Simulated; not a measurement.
# How the atoms sit in Nb₂P₃O₁₂

Nb₂P₃O₁₂, trigonal, space group R3̄c (No. 167), with a = 8.739 Å and c = 22.453 Å. The picture shows the structure after relaxing cell and atoms with PBEsol.

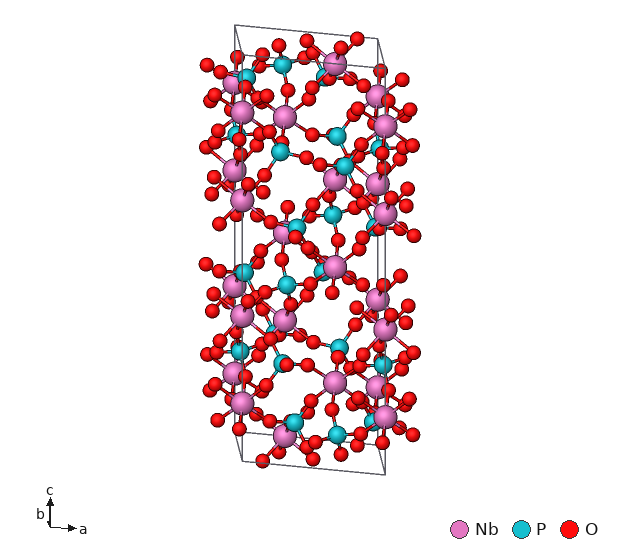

The frame is the conventional cell. Atoms beyond the cell are drawn where they complete the neighbours of those inside.

## Questions

1. How many O atoms surround each Nb, and how are they arranged?
2. By how many O atoms is P surrounded, and in which shape?
3. And seen from O: to which atoms is it bound?

## Answers

1. Six O, at the corners of an octahedron, 1.98–2.00 Å away.
2. Four O, at the corners of a tetrahedron, 1.53–1.54 Å away.
3. To one Nb and one P.

The structure is taken as given: this run doesn't tell whether it is the form that the compound takes at room conditions.

Cost of the run (cell relaxation, PBEsol, spin-polarised, Nb2P3O12, 34 atoms, k-mesh 6×6×6, cutoff 420 eV): 14 min of wall time on 8 threads of AMD EPYC 9R45 (Zen 5), shared host.
